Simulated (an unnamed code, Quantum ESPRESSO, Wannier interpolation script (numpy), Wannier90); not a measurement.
# FeNi3 in the unnamed code and in Quantum ESPRESSO with Wannier90, part 2 of 2

The same cell of FeNi3 goes through two programs. Which numbers are robust?

unnamed code, and Quantum ESPRESSO with Wannier90; PBE, plane waves, spinors with spin–orbit coupling; Wannier interpolation.

So far. Step 4 (Berry-phase sums): On the meshes from coarse to fine the Hall conductivity along the spin axis at 300 K reads 47, 293 and 225 S/cm. The last step changes it by about 30 %, so the sum is not converged. Step 5 (The state with spin–orbit coupling, Quantum ESPRESSO): The run ends ferromagnetic, in the typed pattern.

## (8) Wannier90

Level of this step: PBE plane-wave DFT on spinors with spin-orbit coupling, PseudoDojo norm-conserving fully relativistic potentials; Wannier functions (Wannier90).

The subspace is chosen for smoothness across the zone with the frozen states kept; with no localisation steps the functions are the projections of the trial orbitals on that subspace.

Contents of w.win:

```
num_wann = 72
num_bands = 146
exclude_bands = 1-32
dis_win_max = 72.49
dis_froz_max = 21.6
dis_num_iter = 100
dis_conv_tol = 1e-7
dis_mix_ratio = 0.8
num_iter = 0
conv_tol = 1e-6
conv_window = 4
num_print_cycles = 50
guiding_centres = true
spinors = true
spn_formatted = true
write_u_matrices = true
begin projections
f=0.000000,0.000000,0.000000:s;p;d
f=0.000000,0.500000,0.500000:s;p;d
f=0.500000,0.000000,0.500000:s;p;d
f=0.500000,0.500000,0.000000:s;p;d
end projections
begin unit_cell_cart
ang
 3.54500000 0.00000000 0.00000000
 0.00000000 3.54500000 0.00000000
 0.00000000 0.00000000 3.54500000
end unit_cell_cart
begin atoms_frac
Fe 0.00000000 0.00000000 0.00000000
Ni 0.00000000 0.50000000 0.50000000
Ni 0.50000000 0.00000000 0.50000000
Ni 0.50000000 0.50000000 0.00000000
end atoms_frac
mp_grid = 4 4 4
begin kpoints
 0.0000000000 0.0000000000 0.0000000000
 0.0000000000 0.0000000000 0.2500000000
 0.0000000000 0.0000000000 0.5000000000
 ... (the rest of the uniform mesh)
end kpoints
```

Started as:

```bash
> OMP_NUM_THREADS=1 mpirun -n 8 wannier90.x w > wannier90.out
```

The log of the run:

```text
[excerpt: banners, tables of k-points and intermediate centres left out]
                                    SYSTEM
                                    ------
                              Lattice Vectors (Ang)
                    a_1     3.545000   0.000000   0.000000
                    a_2     0.000000   3.545000   0.000000
                    a_3     0.000000   0.000000   3.545000
                   Unit Cell Volume:      44.55010  (Ang^3)
                        Reciprocal-Space Vectors (Ang^-1)
                    b_1     1.772408   0.000000   0.000000
[...]
 All done: wannier90 exiting
```

Numbers from this step:

* gauge-invariant spread: 36.21 Å²
* diagonal spread: 3.17e-6 Å²
* off-diagonal spread: 31.18 Å²
* total spread: 67.39 Å²

Interpolated by postw90 (geninterp) along a path through the zone, the model misses the run's bands near the Fermi energy by 6.8 meV r.m.s. (104 meV at most).

## (9) Interpolation on dense meshes

The same sums are made on Wannier90's model.

A script takes Wannier90's subspace and gauge as they are, with no iterations of its own, and reads the exact spin matrices. Pairs of states closer than 0.02 eV are damped in the spin and orbital sums (the key broadening serves the optics alone). Meshes are rounded to multiples of the Wannier mesh, and the results are averaged over the point group, which imposes its zeros and equalities. Vectors are given as (σ_yz, σ_zx, σ_xy). The axis is that of the majority spin, which the programs print as a positive magnetization (up less down electrons); the magnetic moment of electrons points against their spin, so papers that count along it give the other sign.

Contents of berry.in:

```
seed = w
model = wannier90
reduce_mesh = true
fermi_energy = 18.60232
temperature = 300
threads = 8
electrons = 38
moments = 2.112 2.112 -0.000  0.501 0.501 -0.000  0.501 0.501 0.000  0.501 0.501 -0.000
meshes = 16 16 16  32 32 32  52 52 52
outer_window = 9.24 72.49
frozen_window = 9.24 21.6
broadening = 0.2
plane = -0.5 -0.0 -0.5  1 0 0  0 0 1
plane_points = 61
node_window = 0.2
node_mesh = 10
```

Started as:

```bash
> python berry.py berry.in
```

The log of the run:

```text
Wannier interpolation of Berry-phase quantities

 bands 146, functions 72, k-points 64 (4 4 4), neighbours 6
 states in the outer window: 136 to 144; frozen: 44 to 48
 subspace: Omega_I = 36.2069 A^2 [...]; least singular value of the projections 2.76e-01; [...]; share on the trial orbitals 0.9763
 total spread 67.3852 A^2
   n      centre (A)                     spread (A^2)
   1    0.0000    0.0000    0.0000     1.6357
   2    0.0000    0.0000    0.0000     1.6357
   3    0.0000    0.0000    0.0000     1.5460
   4    0.0000    0.0000    0.0000     1.5460
   5    0.0000    0.0000    0.0000     1.5460
   6    0.0000    0.0000    0.0000     1.5460
[...]
sums are averaged over 8 operations of the point group (4 with time reversal)
 Fermi level of the model for 38 electrons at 300 K: 18.6087 eV (+6 meV from the typed one)
 model ready after 27 s

 anomalous Hall conductivity at the Fermi level (S/cm)
   mesh            T = 0: yz          zx          xy    |  T: yz          zx          xy       seconds   points summed
   16   16   16         40.1        40.1         0.0  |        27.8        27.8         0.0      16.2      4096
   32   32   32        252.3       252.3         0.0  |       493.0       493.0         0.0      27.1      6720
   52   52   52        395.8       395.8         0.0  |       104.1       104.1         0.0      82.4     21952
 mesh 16 16 16: spin Hall z:xy x:yz y:zx    1475.5     793.6     667.7; orbital    1215.3    1178.9    1149.5; Nernst  -0.218  -0.218   0.000
 mesh 32 32 32: spin Hall z:xy x:yz y:zx    1754.9     863.8     872.7; orbital    1201.3    1146.5    1137.4; Nernst   1.023   1.023   0.000
 mesh 52 52 52: spin Hall z:xy x:yz y:zx    1648.1     819.9     844.9; orbital    1204.5    1152.4    1139.1; Nernst  -0.244  -0.244   0.000
 largest part removed by the averaging on the shifted mesh 16 16 16 (noise of model and mesh): ahc 15, shc 271, ohc 27

 at the Fermi level, T = 300 K: states below 38.000, density of states 3.410 /eV a cell
 anomalous Nernst conductivity yz zx xy (A/(m K)):    -0.244    -0.244     0.000
 plasma energies xx yy zz (eV):    5.610    5.610    5.626
 spin moment of the model (muB):    3.501    3.501    0.000
 orbital moment about the atoms (muB):   0.1426   0.1426   0.0000
 spin Hall conductivity ((hbar/e) S/cm); rows current, columns field
   x         0.0        0.0      623.8
             0.0        0.0      819.9
          -631.4     -844.9        0.0
   y         0.0        0.0     -819.9
             0.0        0.0     -623.8
           844.9      631.4        0.0
   z        16.8     1648.1        0.0
         -1648.1      -16.8        0.0
             0.0        0.0        0.0
 orbital (atom-centred) Hall conductivity ((hbar/e) S/cm); rows current, columns field
   x         0.0        0.0        7.5
             0.0        0.0     1152.4
           -41.3    -1139.1        0.0
   y         0.0        0.0    -1152.4
             0.0        0.0       -7.5
          1139.1       41.3        0.0
   z       -23.1     1204.5        0.0
         -1204.5       23.1        0.0
             0.0        0.0        0.0
[...]
curvature map on 61 x 61 points: largest |Omega| x y z (A^2)     1004.3      118.0      673.7

 touching points of neighbouring bands within 0.2 eV: 18 found (72 s; the search isn't exhaustive)
    k (fractional)              lower band  E-EF (eV)  Chern number
   0.0238  -0.0238  -0.0806       35       0.092 line or unresolved
   0.1113   0.0175   0.0000       35      -0.028       -1
   0.0175   0.1113   0.0000       35      -0.028       -1
  -0.4851  -0.4851  -0.5000       41       0.091       +1
   0.0739  -0.0739   0.0340       35      -0.002 line or unresolved
  -0.0739   0.0739   0.0340       35      -0.002 line or unresolved
   0.0183  -0.0183   0.0896       35       0.063 line or unresolved
  -0.0691  -0.0691  -0.5000       39       0.008 line or unresolved
  -0.4282  -0.5000   0.2336       38      -0.068 line or unresolved
  -0.5000  -0.4282   0.2336       38      -0.068 line or unresolved
   0.4787   0.4787   0.4047       38      -0.086 line or unresolved
   0.3943  -0.4736   0.4733       38      -0.016 line or unresolved
  -0.4736   0.3943   0.4733       38      -0.016 line or unresolved
  -0.4026  -0.4028   0.4489       38       0.083 line or unresolved
   0.4282   0.5000  -0.2336       38      -0.068 line or unresolved
   0.5000   0.4282  -0.2336       38      -0.068 line or unresolved
  -0.0176   0.0176  -0.4647       39      -0.041 line or unresolved
   0.0176  -0.0176  -0.4647       39      -0.041 line or unresolved

 done after 266 s
```

Wall time 4.4 min (8 threads); peak memory 0.99 GiB.

The model follows the run's bands within 1.5 eV of the Fermi energy to 6.8 meV r.m.s. and 104 meV at worst, inside the 50 and 400 meV that were set as limits.

On the meshes from coarse to fine the Hall conductivity along the spin axis at 300 K reads 39, 697 and 147 S/cm. The last step changes it by about 374 %, so the sum is not converged.

## (10) Side by side

Potentials: norm-conserving in the unnamed code, norm-conserving in Quantum ESPRESSO (the same PseudoDojo files). Cutoffs 1070 and 1129.3 eV, self-consistent meshes 6×6×6 and 6×6×6, smearing 0.05 and 0.05 eV.

| quantity | unnamed code | Quantum ESPRESSO |
| --- | --- | --- |
| Hall conductivity along the spin axis (S/cm) | 225 | 147 |
| miss along the path near the Fermi energy, r.m.s. (eV) | 0.006221 | 0.0068 |

The runs together, line yz. Table of anomalous Hall conductivity, yz by shift of the Fermi energy, zero at the neutral filling:

| shift of the Fermi energy (eV) | unnamed code (S/cm) | Quantum ESPRESSO (S/cm) |
| --- | --- | --- |
| -1.4 | -310 | -495 |
| -1.2 | -499 | -556 |
| -1.0 | -2168 | -2104 |
| -0.8 | -412 | -475 |
| -0.6 | -525 | -411 |
| -0.4 | -202 | -242 |
| -0.2 | -120 | -39.2 |
| 0.0 | 159 | 104 |
| 0.2 | 551 | 125 |
| 0.4 | -316 | -500 |
| 0.6 | 367 | 168 |
| 0.8 | 500 | 574 |
| 1.0 | 23.8 | -19.1 |
| 1.2 | 246 | 189 |
| 1.4 | 110 | 3032 |

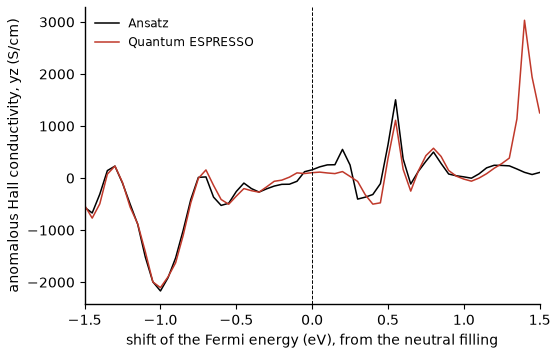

Anomalous Hall conductivity, yz against shift of the Fermi energy.

## (11) Outcome

```json
{
  "Hall conductivity along the spin axis, the unnamed code": "225 S/cm",
  "Hall conductivity along the spin axis, Quantum ESPRESSO": "147 S/cm"
}
```

**Reading.** The Hall conductivities, 225 and 147, differ by 35 % of the larger, which lies inside the last mesh step of the sums (550), so no difference between the programs is shown. In doubt for the unnamed code: the Hall value (not converged in the mesh). A shift of the Fermi energy by ±0.1 eV moves the largest component of the unnamed-code model between -61.4 and 254 S/cm, so doping, disorder or another functional can change it much. In doubt for Quantum ESPRESSO: the Hall value (not converged in the mesh). Over the scan the two curves (yz) lie furthest apart at a shift of 1.40 eV (110 against 3032), which is 96 % of the larger curve's peak. Both models are summed by one script on like meshes, so this tests the states and the Wannier functions, not the sum. The spin operators differ too: projected for the unnamed code, exact for Quantum ESPRESSO. postw90, at 0 K, on coarse meshes and at the typed Fermi energy, gives a Hall vector of (939, 939, 0) S/cm on 16×16×16; sums at 0 K on such meshes scatter widely, and this one lies far from the dense value. The self-consistent runs give net moments of 4.94 and 4.94 μB a cell. No headline spin Hall value is taken, since the listed components don't have their spin along these moments. Only the intrinsic part is computed; wherever there are carriers, scattering adds side-jump and skew parts of either sign. The typed magnetic state was kept; it was not shown to be the lowest, and a real sample may order otherwise.

[Logs and program files are shortened in this print: banners, set-up blocks, solver, clock and traceback lines can be left out without a mark of their own.]

[Logs are printed without paths, hosts, clocks, repeated set-up lines and the standing remarks that a program may print on its own settings, such as how far it seeks lower states.]

[Hosts, paths, dates, database ids (printed as entryN), source tags and the programs' standing remarks are cut or masked in the printed files.]

[Where a cell is said to come from a database of computed structures, the database is the Materials Project.]

[Lattice constants of own cells that a recipe calls measured were typed without a cited source.]

[This study's Quantum ESPRESSO runs used version 7.5.]
